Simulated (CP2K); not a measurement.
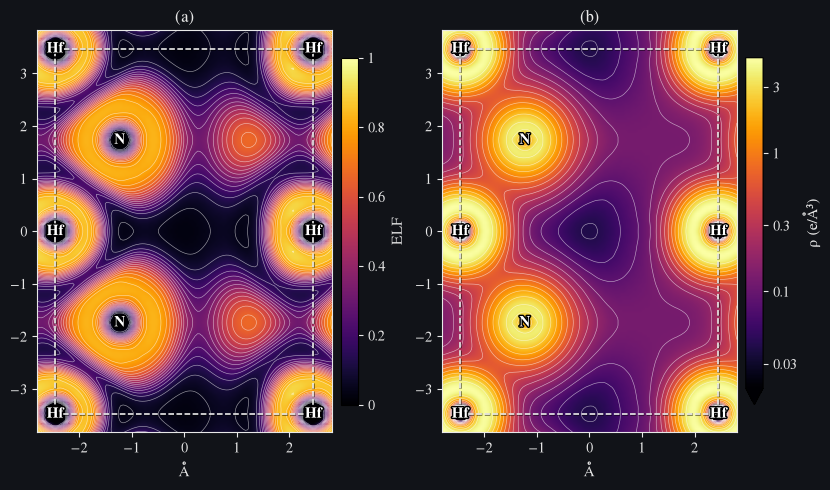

Figure. HfN. (a) electron localisation function; (b) valence charge density (pseudo) on the (110) plane of the conventional cell.

Space group F-43m; a structure from a database of computed crystals, not necessarily the ambient phase.

These are results of Kohn-Sham DFT of a periodic cell, PBE, GTH-PBE with UZH-TZVP basis in CP2K, not measurements.

Question: Interpret the plot.

Answer: The plane passes through Hf and N nuclei. Hf–N (2.13 Å): ρ is about 0.64 e/Å³ halfway; the ELF peaks at about 0.85 in the valence shell of N, 0.6 Å from its nucleus, and drops to about 0.20 between the two atoms (no localised pair shows between them). Between the atoms the lowest density in this plane is 0.04 e/Å³. The features right at Hf lie inside the core regions, where the map follows smoothed inner orbitals and isn't to be read closely.

The PBE single point behind this (2 atoms in its input) needed 65 s (wall time) on one thread of Intel Xeon Platinum 8488C (Sapphire Rapids). The command was `OMP_NUM_THREADS=1 cp2k.psmp -i hfn_scf.inp -o hfn_scf.out`. The host was shared, so the time is rough.
